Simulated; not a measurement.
## Field-gradient calculation of K3VS4 (part 1 of 2)

K3VS4 (Pnma, 32 atoms in the cell), computed with DFT, PBE, plane-wave PAW, default files, scalar-relativistic, no spin polarisation.

The structure derives from an entry of the Crystallography Open Database. Figures and captions count atoms from 1; the log counts them from 0 in places.

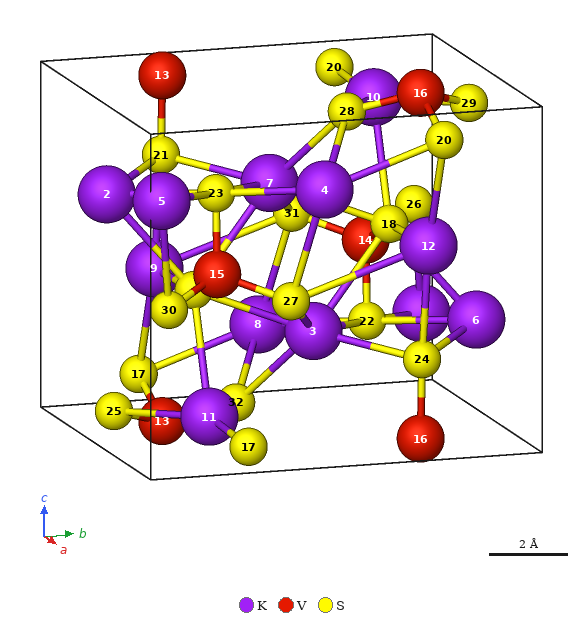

The structure as given in the input (ball-and-stick view of the cell of the calculation, seen slightly off an axis; atoms are numbered from 1 in the order of the input).

## Input file
```yaml
crystal:
  lattice:
    - [9.143, 0.0, 0.0]
    - [0.0, 10.59, 0.0]
    - [0.0, 0.0, 9.107]
  atoms:
    - { symbol: K, position: [0.05, 0.958, 0.207] }
    - { symbol: K, position: [0.45, 0.042, 0.707] }
    - { symbol: K, position: [0.55, 0.542, 0.293] }
    - { symbol: K, position: [0.95, 0.458, 0.793] }
    - { symbol: K, position: [0.95, 0.042, 0.793] }
    - { symbol: K, position: [0.55, 0.958, 0.293] }
    - { symbol: K, position: [0.45, 0.458, 0.707] }
    - { symbol: K, position: [0.05, 0.542, 0.207] }
    - { symbol: K, position: [0.143, 0.25, 0.412] }
    - { symbol: K, position: [0.357, 0.75, 0.912] }
    - { symbol: K, position: [0.643, 0.25, 0.088] }
    - { symbol: K, position: [0.857, 0.75, 0.588] }
    - { symbol: V, position: [0.215, 0.25, 0.985] }
    - { symbol: V, position: [0.285, 0.75, 0.485] }
    - { symbol: V, position: [0.715, 0.25, 0.515] }
    - { symbol: V, position: [0.785, 0.75, 0.015] }
    - { symbol: S, position: [0.0, 0.25, 0.076] }
    - { symbol: S, position: [0.5, 0.75, 0.576] }
    - { symbol: S, position: [0.5, 0.25, 0.424] }
    - { symbol: S, position: [0.0, 0.75, 0.924] }
    - { symbol: S, position: [0.203, 0.25, 0.753] }
    - { symbol: S, position: [0.297, 0.75, 0.253] }
    - { symbol: S, position: [0.703, 0.25, 0.747] }
    - { symbol: S, position: [0.797, 0.75, 0.247] }
    - { symbol: S, position: [0.331, 0.094, 0.051] }
    - { symbol: S, position: [0.169, 0.906, 0.551] }
    - { symbol: S, position: [0.831, 0.406, 0.449] }
    - { symbol: S, position: [0.669, 0.594, 0.949] }
    - { symbol: S, position: [0.669, 0.906, 0.949] }
    - { symbol: S, position: [0.831, 0.094, 0.449] }
    - { symbol: S, position: [0.169, 0.594, 0.551] }
    - { symbol: S, position: [0.331, 0.406, 0.051] }
kpoints:
  mp_grid: { grid: [3, 3, 3] }
scf:
  occupations: { method: fermi_dirac, width: 0.02 }
hamiltonian:
  xc: pbe
  pseudopotentials: { kind: paw }
output:
  forces: true
  stress: true
  populations: true
  efg:
    quadrupole_moments_barn: { K: 0.0603, V: -0.052, S: -0.0694 }
    contact_densities: true
  write_density: true
  write_potential: true
  elf: true
  volumetric_format: npy
```

Command:
```bash
dft run input.yaml --threads 4 --pin off --max-ram 8192MiB --backend cpu --events-out ev --progress --plain --runs-dir out
```

## Log
```
Engine: dft, x86_64-unknown-linux-gnu
Pseudopotentials: kind: paw
Pseudopotential: K, paw, valence charge 9, recommended cutoff 420 eV (normal), K.paw
Pseudopotential: V, paw, valence charge 13, recommended cutoff 420 eV (normal), V.paw
Pseudopotential: S, paw, valence charge 6, recommended cutoff 420 eV (normal), S.paw
Functional definition: PBE
  parameter kappa = 0.804
  parameter beta = 0.06672455060314922
  exchange = pbe_x(kappa = kappa, mu = beta*pi^2/3)
  correlation = pbe_c(beta = beta)
Crystal: 32 atoms, lattice volume = 881.780 Å³
Basis set: ecut = 420 eV, 17291 PW (Γ), exchange–correlation on 128×144×128 points (8 copies of the dense FFT grid, shifted against one another)
Bands: 160, of which v1, the nominal top of the filled ones, is band 128 counted from 1 (127 counted from 0)
Symmetry: 8 space group operations
Space group: Pnma (ITA 62), of the structure as read, at distance tolerance 9.6e-5 Å
k-points: 8 of 27
Non-local potential: K, projectors of the file, l = 0: 3, l = 1: 2, l = 2: 2
Non-local potential: V, projectors of the file, l = 0: 3, l = 1: 2, l = 2: 3, l = 3: 1
Non-local potential: S, projectors of the file, l = 0: 2, l = 1: 2, l = 2: 2
PAW form: soft (Blöchl's): semilocal exchange-correlation on the pseudo side does not see the compensation charge
PAW one-centre angular grid: K, 110 points (default); XC on 64 Gauss nodes
PAW one-centre angular grid: V, 590 points (default); XC on 64 Gauss nodes
PAW one-centre angular grid: S, 110 points (default); XC on 64 Gauss nodes
Initial density: superposition of atomic densities (neutral atoms: chi_scale 0, normalization atom), corrected by the library's trained network
Initial wavefunctions: pseudopotential atomic-orbital guess
Functional: x = pbe(κ = 0.804, μ = 0.2195149727645171), c = pbe(β = 0.06672455060314922)
SCF iter   1: F=—  HF=-44573.229424 eV  |F-HF|=—  |Δ(HF+E_count)|=         —  Δρ=1.56e-3  dr2=2.91e-2  ethr=1.77e-3  ⟨swp⟩=6.4  Hψ=4865  notcnv=0  defer=64
preconditioner: auto → Resta (q_TF=auto, 2.220 Å⁻¹)  ε∞=3.7  [insulator: Δε(μ)=1.803 eV  Ē_g=10.836 eV  σ=0.020 eV  W_gap=1.00  n_scr=154 (ndim 8)  ℏωp=17.7 eV  f_vac=0.051  D(μ)=0.00/eV (n_scr^D=0)  ε∞_Penn≈3.7]
SCF iter   2: F=—  HF=-44573.230707 eV  |F-HF|=—  |Δ(HF+E_count)|=   1.28e-3  Δρ=2.24e-3  dr2=5.99e-2  ethr=1.14e-5  ⟨swp⟩=2.2  Hψ=2533  notcnv=0  defer=192
SCF iter   3: F=—  HF=-44573.226158 eV  |F-HF|=—  |Δ(HF+E_count)|=   4.55e-3  Δρ=8.95e-4  dr2=1.13e-2  ethr=1.14e-5  ⟨swp⟩=2.0  Hψ=2144  notcnv=0  defer=192
SCF iter   4: F=—  HF=-44573.226281 eV  |F-HF|=—  |Δ(HF+E_count)|=   1.23e-4  Δρ=1.73e-4  dr2=3.81e-4  ethr=4.40e-6  ⟨swp⟩=2.0  Hψ=1319  notcnv=0  defer=192
SCF iter   5: F=—  HF=-44573.226414 eV  |F-HF|=—  |Δ(HF+E_count)|=   1.33e-4  Δρ=6.17e-5  dr2=6.22e-5  ethr=1.49e-7  ⟨swp⟩=2.0  Hψ=1480  notcnv=0  defer=192
SCF iter   6: F=—  HF=-44573.228434 eV  |F-HF|=—  |Δ(HF+E_count)|=   2.02e-3  Δρ=3.05e-5  dr2=2.05e-5  ethr=2.43e-8  ⟨swp⟩=2.0  Hψ=1844  notcnv=0  defer=192
SCF iter   7: F=—  HF=-44573.228435 eV  |F-HF|=—  |Δ(HF+E_count)|=   1.27e-6  Δρ=1.31e-5  dr2=2.84e-6  ethr=7.99e-9  ⟨swp⟩=2.0  Hψ=1472  notcnv=0  defer=192
SCF iter   8: F=-44573.228435 eV  HF=-44573.228435 eV  |F-HF|=1.03e-7  |Δ(HF+E_count)|=   4.15e-7  Δρ=2.85e-6  dr2=6.34e-8  ethr=3.91e-11  ⟨swp⟩=15.8  Hψ=9819  notcnv=0
SCF 1 converged in 8 iterations: F = -44573.228435 eV  dr2 = 6.34e-8
  greatest PAW one-centre occupation: 1.000 electrons in one spin orbital (limit 2), on the V atom at site 15 (counted from 0), in its partial waves of l = 0
SCF converged after 8 iterations
Free energy (F): -44573.228435 eV
Harris-Foulkes:  -44573.228435 eV  (|F-HF|=1.03e-7)
Internal energy: -44573.228435 eV  (E = F + TS)
E sigma→0 (E₀):  -44573.228435 eV
Fermi energy:    4.616898 eV
--- Per-component energies (eV) ---
  E_band       = -2582.262210
  E_kinetic    = 6129.501673
  E_local      = -17691.164784  (includes V_loc(G=0)·N_el)
  E_nonlocal   = 418.014875
  E_hartree    = 6914.034628
  E_xc         = -3709.859822
  E_vxc        = -4053.880978  (∫ρ·V_xc dr)
  E_paw        = -23435.863171  (= ΣΔE_a)
  E_vpaw       = -1212.811835  (= ΣTr[D̂ρ^β])
  E_aug_tail   = 0.001041  (compensation charges beyond the density's cutoff)
  E_ewald      = -13197.892876
  E_smearing   = -0.000000  (= −TS)
  E_closure    = 0.000000  (closes the sum)
  Σ components = -44573.228435   (vs F -44573.228435, Δ=0.00e0)
--- Forces (eV/Å), atoms counted from 1 ---
  atom   1  K      0.00887814    -0.08257976     0.02403610
  atom   2  K     -0.00887814     0.08257976     0.02403610
  atom   3  K      0.00887814     0.08257976    -0.02403610
  atom   4  K     -0.00887814    -0.08257976    -0.02403610
  atom   5  K     -0.00887814     0.08257976    -0.02403610
  atom   6  K      0.00887814    -0.08257976    -0.02403610
  atom   7  K     -0.00887814    -0.08257976     0.02403610
  atom   8  K      0.00887814     0.08257976     0.02403610
  atom   9  K      0.00987407     0.00000000     0.04874952
  atom  10  K     -0.00987407     0.00000000     0.04874952
  atom  11  K      0.00987407    -0.00000000    -0.04874952
  atom  12  K     -0.00987407    -0.00000000    -0.04874952
  atom  13  V     -0.85157162    -0.00000000    -0.58914804
  atom  14  V      0.85157162    -0.00000000    -0.58914804
  atom  15  V     -0.85157162     0.00000000     0.58914804
  atom  16  V      0.85157162     0.00000000     0.58914804
  atom  17  S     -0.81283379     0.00000000     0.37940234
  atom  18  S      0.81283379     0.00000000     0.37940234
  atom  19  S     -0.81283379    -0.00000000    -0.37940234
  atom  20  S      0.81283379    -0.00000000    -0.37940234
  atom  21  S     -0.15434496    -0.00000000    -1.03060430
  atom  22  S      0.15434496    -0.00000000    -1.03060430
  atom  23  S     -0.15434496     0.00000000     1.03060430
  atom  24  S      0.15434496     0.00000000     1.03060430
  atom  25  S      0.92298423    -1.88619833     0.63229911
  atom  26  S     -0.92298423     1.88619833     0.63229911
  atom  27  S      0.92298423     1.88619833    -0.63229911
  atom  28  S     -0.92298423    -1.88619833    -0.63229911
  atom  29  S     -0.92298423     1.88619833    -0.63229911
  atom  30  S      0.92298423    -1.88619833    -0.63229911
  atom  31  S     -0.92298423    -1.88619833     0.63229911
  atom  32  S      0.92298423     1.88619833     0.63229911
  max |Σ_I F_I| component: 5.55e-16 eV/Å
--- Stress (GPa, compression-positive) ---
        2.928096      -0.000000       0.000000
       -0.000000       4.782082       0.000000
        0.000000       0.000000       2.848762
  P = ⅓ Tr σ = 3.5196 GPa (35.196 kbar)
--- PAW observables at the nuclei: V_zz in 10²¹ V/m², potentials from the cell's mean, atoms counted from 1 ---
  atom   1  K  V_zz =    +1.308538   η = 0.2806   by run symmetry: allowed   C_q = +1.9079 MHz
            electrostatic potential = -2063.542598 V   contact ρ = 34767.001676 e/Å³
  atom   2  K  V_zz =    +1.308538   η = 0.2806   by run symmetry: allowed   C_q = +1.9079 MHz
            electrostatic potential = -2063.542598 V   contact ρ = 34767.001676 e/Å³
  atom   3  K  V_zz =    +1.308538   η = 0.2806   by run symmetry: allowed   C_q = +1.9079 MHz
            electrostatic potential = -2063.542598 V   contact ρ = 34767.001676 e/Å³
  atom   4  K  V_zz =    +1.308538   η = 0.2806   by run symmetry: allowed   C_q = +1.9079 MHz
            electrostatic potential = -2063.542598 V   contact ρ = 34767.001676 e/Å³
  atom   5  K  V_zz =    +1.308538   η = 0.2806   by run symmetry: allowed   C_q = +1.9079 MHz
            electrostatic potential = -2063.542598 V   contact ρ = 34767.001676 e/Å³
  atom   6  K  V_zz =    +1.308538   η = 0.2806   by run symmetry: allowed   C_q = +1.9079 MHz
            electrostatic potential = -2063.542598 V   contact ρ = 34767.001676 e/Å³
  atom   7  K  V_zz =    +1.308538   η = 0.2806   by run symmetry: allowed   C_q = +1.9079 MHz
            electrostatic potential = -2063.542598 V   contact ρ = 34767.001676 e/Å³
  atom   8  K  V_zz =    +1.308538   η = 0.2806   by run symmetry: allowed   C_q = +1.9079 MHz
            electrostatic potential = -2063.542598 V   contact ρ = 34767.001676 e/Å³
  atom   9  K  V_zz =    +2.002490   η = 0.4638   by run symmetry: allowed   C_q = +2.9197 MHz
            electrostatic potential = -2063.137421 V   contact ρ = 34766.861772 e/Å³
  atom  10  K  V_zz =    +2.002490   η = 0.4638   by run symmetry: allowed   C_q = +2.9197 MHz
            electrostatic potential = -2063.137421 V   contact ρ = 34766.861772 e/Å³
  atom  11  K  V_zz =    +2.002490   η = 0.4638   by run symmetry: allowed   C_q = +2.9197 MHz
            electrostatic potential = -2063.137421 V   contact ρ = 34766.861772 e/Å³
  atom  12  K  V_zz =    +2.002490   η = 0.4638   by run symmetry: allowed   C_q = +2.9197 MHz
            electrostatic potential = -2063.137421 V   contact ρ = 34766.861772 e/Å³
  atom  13  V  V_zz =    +0.954203   η = 0.4975   by run symmetry: allowed   C_q = -1.1998 MHz
            electrostatic potential = -2685.116585 V   contact ρ = 66015.267930 e/Å³
  atom  14  V  V_zz =    +0.954203   η = 0.4975   by run symmetry: allowed   C_q = -1.1998 MHz
            electrostatic potential = -2685.116585 V   contact ρ = 66015.267930 e/Å³
  atom  15  V  V_zz =    +0.954203   η = 0.4975   by run symmetry: allowed   C_q = -1.1998 MHz
            electrostatic potential = -2685.116585 V   contact ρ = 66015.267930 e/Å³
  atom  16  V  V_zz =    +0.954203   η = 0.4975   by run symmetry: allowed   C_q = -1.1998 MHz
            electrostatic potential = -2685.116585 V   contact ρ = 66015.267930 e/Å³
  atom  17  S  V_zz =    +0.550088   η = 0.1571   by run symmetry: allowed   C_q = -0.9231 MHz
            electrostatic potential = -1630.932727 V   contact ρ = 19767.054287 e/Å³
  atom  18  S  V_zz =    +0.550088   η = 0.1571   by run symmetry: allowed   C_q = -0.9231 MHz
            electrostatic potential = -1630.932727 V   contact ρ = 19767.054287 e/Å³
  atom  19  S  V_zz =    +0.550088   η = 0.1571   by run symmetry: allowed   C_q = -0.9231 MHz
            electrostatic potential = -1630.932727 V   contact ρ = 19767.054287 e/Å³
  atom  20  S  V_zz =    +0.550088   η = 0.1571   by run symmetry: allowed   C_q = -0.9231 MHz
            electrostatic potential = -1630.932727 V   contact ρ = 19767.054287 e/Å³
  atom  21  S  V_zz =    +1.026834   η = 0.8899   by run symmetry: allowed   C_q = -1.7231 MHz
            electrostatic potential = -1631.061923 V   contact ρ = 19766.864347 e/Å³
  atom  22  S  V_zz =    +1.026834   η = 0.8899   by run symmetry: allowed   C_q = -1.7231 MHz
            electrostatic potential = -1631.061923 V   contact ρ = 19766.864347 e/Å³
  atom  23  S  V_zz =    +1.026834   η = 0.8899   by run symmetry: allowed   C_q = -1.7231 MHz
            electrostatic potential = -1631.061923 V   contact ρ = 19766.864347 e/Å³
  atom  24  S  V_zz =    +1.026834   η = 0.8899   by run symmetry: allowed   C_q = -1.7231 MHz
            electrostatic potential = -1631.061923 V   contact ρ = 19766.864347 e/Å³
  atom  25  S  V_zz =    -1.108616   η = 0.6900   by run symmetry: allowed   C_q = +1.8604 MHz
            electrostatic potential = -1630.922818 V   contact ρ = 19767.666252 e/Å³
  atom  26  S  V_zz =    -1.108616   η = 0.6900   by run symmetry: allowed   C_q = +1.8604 MHz
            electrostatic potential = -1630.922818 V   contact ρ = 19767.666252 e/Å³
  atom  27  S  V_zz =    -1.108616   η = 0.6900   by run symmetry: allowed   C_q = +1.8604 MHz
            electrostatic potential = -1630.922818 V   contact ρ = 19767.666252 e/Å³
  atom  28  S  V_zz =    -1.108616   η = 0.6900   by run symmetry: allowed   C_q = +1.8604 MHz
            electrostatic potential = -1630.922818 V   contact ρ = 19767.666252 e/Å³
  atom  29  S  V_zz =    -1.108616   η = 0.6900   by run symmetry: allowed   C_q = +1.8604 MHz
            electrostatic potential = -1630.922818 V   contact ρ = 19767.666252 e/Å³
  atom  30  S  V_zz =    -1.108616   η = 0.6900   by run symmetry: allowed   C_q = +1.8604 MHz
            electrostatic potential = -1630.922818 V   contact ρ = 19767.666252 e/Å³
  atom  31  S  V_zz =    -1.108616   η = 0.6900   by run symmetry: allowed   C_q = +1.8604 MHz
            electrostatic potential = -1630.922818 V   contact ρ = 19767.666252 e/Å³
  atom  32  S  V_zz =    -1.108616   η = 0.6900   by run symmetry: allowed   C_q = +1.8604 MHz
            electrostatic potential = -1630.922818 V   contact ρ = 19767.666252 e/Å³
--- Band table (eV; the first three rows and the last of 8) ---
  k-point 0: bands = ["-60.0088", "-60.0088", "-60.0088", "-60.0088", "-33.9393", "-33.9393", "-33.9393", "-33.9393", "-33.9122", "-33.9122", "-33.9122", "-33.9122", "-33.8948", "-33.8948", "-33.8948", "-33.8948", "-25.6897", "-25.6895", "-25.6893", "-25.6893", "-25.3162", "-25.3146", "-25.3142", "-25.3126", "-25.3102", "-25.3085", "-25.3083", "-25.3067", "-9.2941", "-9.2941", "-9.2773", "-9.2704", "-9.2591", "-9.2484", "-9.2399", "-9.2193", "-9.2048", "-9.1955", "-9.1852", "-9.1725", "-9.0244", "-9.0040", "-9.0022", "-8.9311", "-8.9238", "-8.9141", "-8.9009", "-8.8927", "-8.8847", "-8.8661", "-8.8657", "-8.8426", "-8.8283", "-8.8272", "-8.8238", "-8.8061", "-8.8050", "-8.8042", "-8.8007", "-8.7927", "-8.7925", "-8.7892", "-8.7842", "-8.7811", "-7.8177", "-7.5418", "-7.5116", "-7.4876", "-7.1266", "-7.0543", "-7.0450", "-7.0175", "-7.0064", "-6.9932", "-6.9858", "-6.9798", "-6.9613", "-6.9138", "-6.9119", "-6.8724", "0.8668", "1.0301", "1.0349", "1.0722", "1.1570", "1.1653", "1.2733", "1.2831", "1.3110", "1.3272", "1.4047", "1.4116", "1.4609", "1.4628", "1.4776", "1.5573", "1.5575", "1.5747", "1.5824", "1.6275", "1.6712", "1.7164", "1.7516", "1.7715", "1.7941", "1.8014", "1.8143", "2.0396", "2.0603", "2.1345", "2.1514", "2.1587", "2.1643", "2.2043", "2.2312", "2.2474", "3.1016", "3.1997", "3.2214", "3.2261", "3.3151", "3.3196", "3.3606", "3.4817", "3.5407", "3.5532", "3.5621", "3.7034", "5.5279", "5.6667", "5.7798", "5.8085", "5.8747", "5.9251", "6.1275", "6.1501", "6.4903", "6.5018", "6.5564", "6.5990", "6.6295", "6.6869", "6.8523", "6.8898", "6.9280", "7.0100", "7.0928", "7.2520", "7.4963", "8.6153", "8.9196", "9.0974", "9.2990", "9.3339", "9.4477", "9.4650", "9.5689", "9.5864", "9.6534", "9.7996"]
  k-point 1: bands = ["-60.0088", "-60.0088", "-60.0088", "-60.0088", "-33.9393", "-33.9393", "-33.9393", "-33.9393", "-33.9122", "-33.9122", "-33.9122", "-33.9122", "-33.8948", "-33.8948", "-33.8948", "-33.8948", "-25.6897", "-25.6895", "-25.6893", "-25.6893", "-25.3158", "-25.3149", "-25.3141", "-25.3131", "-25.3096", "-25.3087", "-25.3080", "-25.3071", "-9.2939", "-9.2938", "-9.2747", "-9.2713", "-9.2675", "-9.2631", "-9.2467", "-9.2257", "-9.2072", "-9.2021", "-9.1792", "-9.1746", "-8.9957", "-8.9809", "-8.9634", "-8.9190", "-8.9188", "-8.9097", "-8.9092", "-8.9065", "-8.8769", "-8.8757", "-8.8679", "-8.8572", "-8.8383", "-8.8349", "-8.8332", "-8.8310", "-8.8020", "-8.8005", "-8.8001", "-8.7947", "-8.7917", "-8.7885", "-8.7880", "-8.7858", "-7.7296", "-7.5920", "-7.4941", "-7.4829", "-7.1090", "-7.0749", "-7.0316", "-7.0118", "-7.0072", "-6.9971", "-6.9896", "-6.9717", "-6.9682", "-6.9327", "-6.9159", "-6.9004", "0.8649", "0.9475", "1.1096", "1.1120", "1.1536", "1.1630", "1.2317", "1.2754", "1.3298", "1.3331", "1.3590", "1.3890", "1.3897", "1.4889", "1.5040", "1.5237", "1.5399", "1.5486", "1.6310", "1.6378", "1.6415", "1.7107", "1.7401", "1.8084", "1.8474", "1.8864", "1.9356", "1.9373", "1.9660", "2.0213", "2.0891", "2.1778", "2.2273", "2.2657", "2.3076", "2.3329", "3.1073", "3.1558", "3.1702", "3.1844", "3.2811", "3.2854", "3.4885", "3.4975", "3.5210", "3.5711", "3.5897", "3.6602", "5.5919", "5.7338", "5.7823", "5.8337", "5.8536", "5.8954", "5.9725", "6.0596", "6.5435", "6.5647", "6.6026", "6.6693", "6.6922", "6.7605", "6.8308", "6.8597", "6.9165", "6.9405", "6.9523", "7.1259", "8.0700", "8.6127", "8.9527", "9.0387", "9.2217", "9.2489", "9.4397", "9.4558", "9.5451", "9.5913", "9.6311", "9.7043"]
```

The run behind this (32 atoms in its input) took 38 s of wall time on 4 threads of Intel Xeon Platinum 8259CL (Skylake/Cascade Lake), with a peak memory of 3.3 GiB. The host was shared, and the program was a development build.
